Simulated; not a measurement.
# CH7BGeO2: one molecule under many settings

How do the results and run time of CH7BGeO2 respond when the settings are drawn wide?

Computed with an electronic-structure code, Gaussian basis. Level: the settings change from run to run.

### 1 The geometry

The geometry comes from an earlier relaxation with PBE0-D4 in a triple-zeta def2 set; it is a stationary point, not always the lowest conformer.

SMILES `[CH3][GeH2][B](O)O`, 12 atoms, charge 0, spin multiplicity 1.

Atoms are counted from 1 here; the program's logs count them from 0.

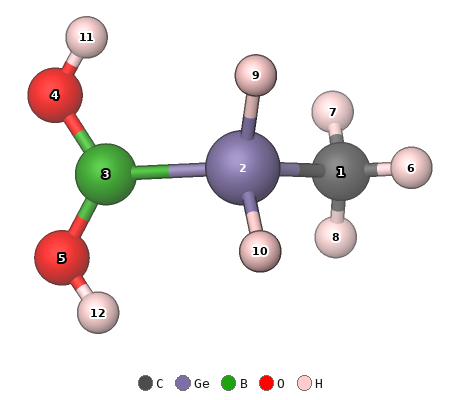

The structure; carbon dark grey, germanium purple, boron green, oxygen red, hydrogen pink; atoms are numbered from 1 in the order of the file.

### 2 wB97X/STO-3G

Options: atoms shaken by 0.08 Å, high accuracy.

Input file in.yaml:

```yaml
crystal:
  periodic: [false, false, false]
  atoms:
    - {symbol: C, position_ang: [-1.241623, 1.428328, -0.103958]}
    - {symbol: Ge, position_ang: [0.230090, 0.665361, 0.586096]}
    - {symbol: B, position_ang: [0.641803, -1.390602, -0.328600]}
    - {symbol: O, position_ang: [0.077969, -2.380021, 0.290945]}
    - {symbol: O, position_ang: [1.406018, -1.421778, -1.422003]}
    - {symbol: H, position_ang: [-1.250137, 2.312556, 0.381620]}
    - {symbol: H, position_ang: [-2.102472, 0.818156, 0.004974]}
    - {symbol: H, position_ang: [-1.194539, 1.575743, -1.095220]}
    - {symbol: H, position_ang: [0.198657, 0.356296, 2.083293]}
    - {symbol: H, position_ang: [1.629319, 1.589128, 0.323513]}
    - {symbol: H, position_ang: [-0.243567, -2.573461, 1.078458]}
    - {symbol: H, position_ang: [1.761011, -0.675612, -1.810867]}
basis:
  gaussian: {orbitals: STO-3G}
hamiltonian: {xc: {name: wB97X}}
accuracy: high
output: {forces: true}
```

Launch:

```console
dft run in.yaml --threads 4 --pin off --events-out ev --progress --plain --max-ram 10444MiB
```

The program printed, cut to the lines that bear on the results:

```text
Functional definition: wB97X
  name "wB97X"
  cite "Chai & Head-Gordon, J. Chem. Phys. 128, 084106 (2008) doi:10.1063/1.2834918"
  cite "Becke, J. Chem. Phys. 107, 8554 (1997) doi:10.1063/1.475007"
[...]
  # The coefficients of nought are those of the uniform gas.
[...]
      + exact_x_lr(omega)
[...]
      + integral(e_c_pw_opposite_spin*poly(b97_u_opposite, 1, cos1, cos2, cos3, cos4))
853 factors; integrals over basis functions are off by at most 5.0e-9 eV
271 factors; integrals over basis functions are off by at most 1.4e-9 eV
[...]
mean field -61710.37458712 eV, -2267.8144372823 hartree, gradient 3.1e-8 eV, S^2 0.000000; 0 other end points of the search recorded, 0 dependent functions left out
[...]
reference -61710.37458476 eV, -2267.8144371959 hartree; 33, 33 occupied and 12, 12 virtual orbitals, 853 factors
Total energy: -61710.37458476 eV, -2267.8144371959 hartree
Atom 0 at    -1.241623     1.428328    -0.103958 Å, force     1.808984    -3.568237     2.455689 eV/Å
Atom 1 at     0.230090     0.665361     0.586096 Å, force     4.357653    -2.390604     0.051630 eV/Å
Atom 2 at     0.641803    -1.390602    -0.328600 Å, force    -0.558768     6.503768     2.354913 eV/Å
Atom 3 at     0.077969    -2.380021     0.290945 Å, force     3.614271    -1.372832    -9.690555 eV/Å
Atom 4 at     1.406018    -1.421778    -1.422003 Å, force    -1.860055    -7.363733     1.418079 eV/Å
Atom 5 at    -1.250137     2.312556     0.381620 Å, force    -1.636947     3.984307     1.618498 eV/Å
Atom 6 at    -2.102472     0.818156     0.004974 Å, force    -1.325123    -0.269296     0.899859 eV/Å
Atom 7 at    -1.194539     1.575743    -1.095220 Å, force     0.631192     1.037303    -4.571343 eV/Å
Atom 8 at     0.198657     0.356296     2.083293 Å, force    -0.150138     0.903353    -2.039134 eV/Å
Atom 9 at     1.629319     1.589128     0.323513 Å, force    -3.232299    -1.754392     0.663999 eV/Å
Atom 10 at    -0.243567    -2.573461     1.078458 Å, force    -3.494317    -1.080955     8.741262 eV/Å
Atom 11 at     1.761011    -0.675612    -1.810867 Å, force     1.845545     5.371318    -1.902899 eV/Å
Dipole moment:    -0.041707    -0.076851     0.059541 e Å
```

Run time: 6.5 s. Hardware: 4 threads of Arm Neoverse V2, shared host.

Largest force 10.433 eV/Å, dipole 0.51 D.

### 3 BLYP/cc-pVTZ

Set apart from the defaults: multiplicity 3, restricted open-shell orbitals, atoms shaken by 0.08 Å, density fitting with cc-pVTZ-jkfit, D3(BJ) dispersion, the search for lower states set to full.

Input file in.yaml:

```yaml
crystal:
  periodic: [false, false, false]
  atoms:
    - {symbol: C, position_ang: [-1.367791, 1.366041, -0.107272]}
    - {symbol: Ge, position_ang: [0.274517, 0.461421, 0.599929]}
    - {symbol: B, position_ang: [0.626746, -1.420861, -0.410478]}
    - {symbol: O, position_ang: [0.202855, -2.653307, 0.286811]}
    - {symbol: O, position_ang: [1.316214, -1.461863, -1.438896]}
    - {symbol: H, position_ang: [-1.454833, 2.337148, 0.307235]}
    - {symbol: H, position_ang: [-2.096793, 0.802010, -0.000698]}
    - {symbol: H, position_ang: [-1.208030, 1.576322, -1.362088]}
    - {symbol: H, position_ang: [0.174794, 0.302331, 2.233301]}
    - {symbol: H, position_ang: [1.616285, 1.410722, 0.367290]}
    - {symbol: H, position_ang: [-0.298538, -2.330095, 1.064330]}
    - {symbol: H, position_ang: [1.841612, -0.727305, -1.753283]}
basis:
  gaussian: {orbitals: cc-pVTZ, fitting: {mean_field: cc-pVTZ-jkfit}}
magnetization: {spin_polarized: false, initial_magnetization: 2}
hamiltonian: {xc: {name: BLYP}, dispersion: d3bj}
scf: {lower_state_search: full}
```

The command is unchanged.

The program printed, cut to the lines that bear on the results:

```text
Functional definition: BLYP
  name "BLYP"
  cite "Becke, Phys. Rev. A 38, 3098 (1988) doi:10.1103/PhysRevA.38.3098"
  cite "Lee, Yang & Parr, Phys. Rev. B 37, 785 (1988) doi:10.1103/PhysRevB.37.785"
[...]
733 factors; integrals over basis functions are off by at most 7.5e-1 eV
[...]
mean field -62438.95207887 eV, -2294.5891662568 hartree, gradient 6.9e-5 eV, S^2 2.000000; 10 other end points of the search recorded, 0 dependent functions left out
reference -62438.95248125 eV, -2294.5891810438 hartree; 34, 32 occupied and 227, 229 virtual orbitals, 733 factors
Total energy: -62439.42810926 eV, -2294.6066600510 hartree
```

Wall time 29 s (4 threads of Arm Neoverse V2, shared host); peak memory 0.59 GiB.

### 4 r2SCAN0/aug-cc-pVTZ

Set apart from the defaults: finite nuclei, D4 dispersion, the search for lower states set to off.

Input file in.yaml:

```yaml
crystal:
  periodic: [false, false, false]
  atoms:
    - {symbol: C, position_ang: [-1.224419, 1.398286, -0.134736]}
    - {symbol: Ge, position_ang: [0.359761, 0.506917, 0.608897]}
    - {symbol: B, position_ang: [0.696994, -1.360199, -0.273633]}
    - {symbol: O, position_ang: [0.199755, -2.513220, 0.248026]}
    - {symbol: O, position_ang: [1.406000, -1.509823, -1.424307]}
    - {symbol: H, position_ang: [-1.375571, 2.365416, 0.345342]}
    - {symbol: H, position_ang: [-2.113340, 0.786450, 0.024121]}
    - {symbol: H, position_ang: [-1.102610, 1.556311, -1.207171]}
    - {symbol: H, position_ang: [0.158649, 0.356861, 2.134982]}
    - {symbol: H, position_ang: [1.577240, 1.437891, 0.404327]}
    - {symbol: H, position_ang: [-0.275167, -2.389077, 1.070524]}
    - {symbol: H, position_ang: [1.769709, -0.690912, -1.762474]}
basis:
  gaussian: {orbitals: aug-cc-pVTZ, nuclear_model: gaussian}
hamiltonian: {xc: {name: r2SCAN0}, dispersion: d4}
scf: {lower_state_search: off}
output: {forces: true}
```

The command is unchanged.

The program printed, cut to the lines that bear on the results:

```text
Functional definition: r2SCAN0
  name "r2SCAN0"
  cite "Bursch, Neugebauer, Ehlert & Grimme, J. Chem. Phys. 156, 134105 (2022) doi:10.1063/5.0086040"
  cite "Furness, Kaplan, Ning, Perdew & Sun, J. Phys. Chem. Lett. 11, 8208 (2020) doi:10.1021/acs.jpclett.0c02405"
  cite "Furness, Kaplan, Ning, Perdew & Sun, J. Phys. Chem. Lett. 11, 9248 (2020) doi:10.1021/acs.jpclett.0c03077"
  parent r2scan
[...]
1819 factors; their error is unknown
[...]
mean field -62441.22304577 eV, -2294.6726227508 hartree, gradient 2.9e-6 eV, S^2 0.000000; 0 other end points of the search recorded, 0 dependent functions left out
[...]
reference -62441.22306371 eV, -2294.6726234103 hartree; 33, 33 occupied and 371, 371 virtual orbitals, 1819 factors
Total energy: -62441.28836088 eV, -2294.6750230371 hartree
Atom 0 at    -1.224419     1.398286    -0.134736 Å, force    -0.044237     0.024342    -0.021611 eV/Å
[...]
Atom 4 at     1.406000    -1.509823    -1.424307 Å, force     0.039897     0.297529     0.017085 eV/Å
Atom 5 at    -1.375571     2.365416     0.345342 Å, force     0.027128    -0.162678    -0.079563 eV/Å
Atom 6 at    -2.113340     0.786450     0.024121 Å, force     0.150175     0.101909    -0.025146 eV/Å
Atom 7 at    -1.102610     1.556311    -1.207171 Å, force    -0.018473    -0.027205     0.180096 eV/Å
Atom 8 at     0.158649     0.356861     2.134982 Å, force     0.020388     0.013016    -0.165851 eV/Å
Atom 9 at     1.577240     1.437891     0.404327 Å, force    -0.131221    -0.102298     0.018989 eV/Å
Atom 10 at    -0.275167    -2.389077     1.070524 Å, force     0.158170    -0.049878    -0.273892 eV/Å
Atom 11 at     1.769709    -0.690912    -1.762474 Å, force    -0.117252    -0.277414     0.107034 eV/Å
Dipole moment:    -0.149757     0.352742     0.091074 e Å
Checks for a lower state left out: stability, starts, cluster_reference, orbital_swaps, neighbouring_geometries, increment
```

It took 16 s on 4 threads of Arm Neoverse V2, shared host; peak memory 2 GiB.

Largest force 0.320 eV/Å, dipole 1.89 D.

### 5 rPW86-PBE/def2-SVP

Set apart from the defaults: density fitting with def2-universal-jkfit, high accuracy.

Edit in.yaml of step 4 so:

```diff
@@ -16,5 +16,4 @@
 basis:
-  gaussian: {orbitals: aug-cc-pVTZ, nuclear_model: gaussian}
-hamiltonian: {xc: {name: r2SCAN0}, dispersion: d4}
-scf: {lower_state_search: off}
-output: {forces: true}
+  gaussian: {orbitals: def2-SVP, fitting: {mean_field: def2-universal-jkfit}}
+hamiltonian: {xc: {name: rPW86-PBE}}
+accuracy: high
```

Same command.

The program printed:

```text
Functional definition: rPW86-PBE
  name "rPW86-PBE"
  cite "Murray, Lee & Langreth, J. Chem. Theory Comput. 5, 2754 (2009) doi:10.1021/ct900365q"
  cite "Perdew, Burke & Ernzerhof, Phys. Rev. Lett. 77, 3865 (1996) doi:10.1103/PhysRevLett.77.3865"
  parent pbe
  exchange = rpw86_x
  correlation = pbe_c
696 factors; integrals over basis functions are off by at most 3.5e-1 eV
mean field evaluation 1: about -62448.8912 eV, gradient 9.1e1 eV
mean field evaluation 2: about -62407.0555 eV, gradient 1.7e2 eV
mean field evaluation 4: about -62464.3973 eV, gradient 1.2e1 eV
mean field evaluation 8: about -62464.6957 eV, gradient 1.6e-1 eV
mean field evaluation 16: about -62464.6958 eV, gradient 1.2e-5 eV
mean field -62464.69581502 eV, -2295.5352311106 hartree, gradient 3.8e-8 eV, S^2 0.000000; 0 other end points of the search recorded, 0 dependent functions left out
reference -62464.69582921 eV, -2295.5352316319 hartree; 33, 33 occupied and 90, 90 virtual orbitals, 696 factors
Total energy: -62464.69582921 eV, -2295.5352316319 hartree
```

Wall time 6 s (4 threads of Arm Neoverse V2, shared host).

### 6 B2GP-PLYP/ANO-RCC-VTZP

This run has atoms shaken by 0.15 Å.

Input file in.yaml:

```yaml
crystal:
  periodic: [false, false, false]
  atoms:
    - {symbol: C, position_ang: [-1.116676, 1.450838, -0.053089]}
    - {symbol: Ge, position_ang: [0.180381, 0.249345, 0.526445]}
    - {symbol: B, position_ang: [0.687851, -1.528178, -0.289358]}
    - {symbol: O, position_ang: [0.413608, -2.491821, 0.391474]}
    - {symbol: O, position_ang: [1.488462, -1.615234, -1.267825]}
    - {symbol: H, position_ang: [-1.438486, 2.174864, 0.580051]}
    - {symbol: H, position_ang: [-2.244832, 0.642395, -0.082315]}
    - {symbol: H, position_ang: [-1.239487, 1.585065, -1.220493]}
    - {symbol: H, position_ang: [-0.064758, 0.208719, 2.082735]}
    - {symbol: H, position_ang: [1.397824, 1.656044, 0.378678]}
    - {symbol: H, position_ang: [-0.210191, -2.288592, 1.198645]}
    - {symbol: H, position_ang: [1.604069, -0.939712, -1.878552]}
basis:
  gaussian: {orbitals: ANO-RCC-VTZP}
hamiltonian: {xc: {name: B2GP-PLYP}}
```

The command is unchanged.

The program printed, cut to the lines that bear on the results:

```text
Functional definition: B2GP-PLYP
  name "B2GP-PLYP"
  cite "Karton, Tarnopolsky, Lamère, Schatz & Martin, J. Phys. Chem. A 112, 12868 (2008) doi:10.1021/jp801805p"
  cite "Becke, Phys. Rev. A 38, 3098 (1988) doi:10.1103/PhysRevA.38.3098"
  cite "Lee, Yang & Parr, Phys. Rev. B 37, 785 (1988) doi:10.1103/PhysRevB.37.785"
[...]
1550 factors; integrals over basis functions are off by at most 1.2e-3 eV
[...]
mean field -63007.16937523 eV, -2315.4707667464 hartree, gradient 8.1e-6 eV, S^2 0.000000; 0 other end points of the search recorded, 0 dependent functions left out
13 core orbitals not correlated: weight in the atoms' cores, before any rotation towards them, 1.000 or more for the frozen orbitals, at most 0.000 for the correlated occupied ones
reference -63007.16954693 eV, -2315.4707730562 hartree; 20, 20 occupied and 228, 228 virtual orbitals, 1550 factors
second order -39.67890887 eV of doubles, -0.00000000 eV of singles
Total energy: -63021.45395412 eV, -2315.9957153383 hartree
Relativity: scalar
```

Run time: 16 s. Hardware: 4 threads of Arm Neoverse V2, shared host; peak memory 0.94 GiB.

[end of part 1 of 2]
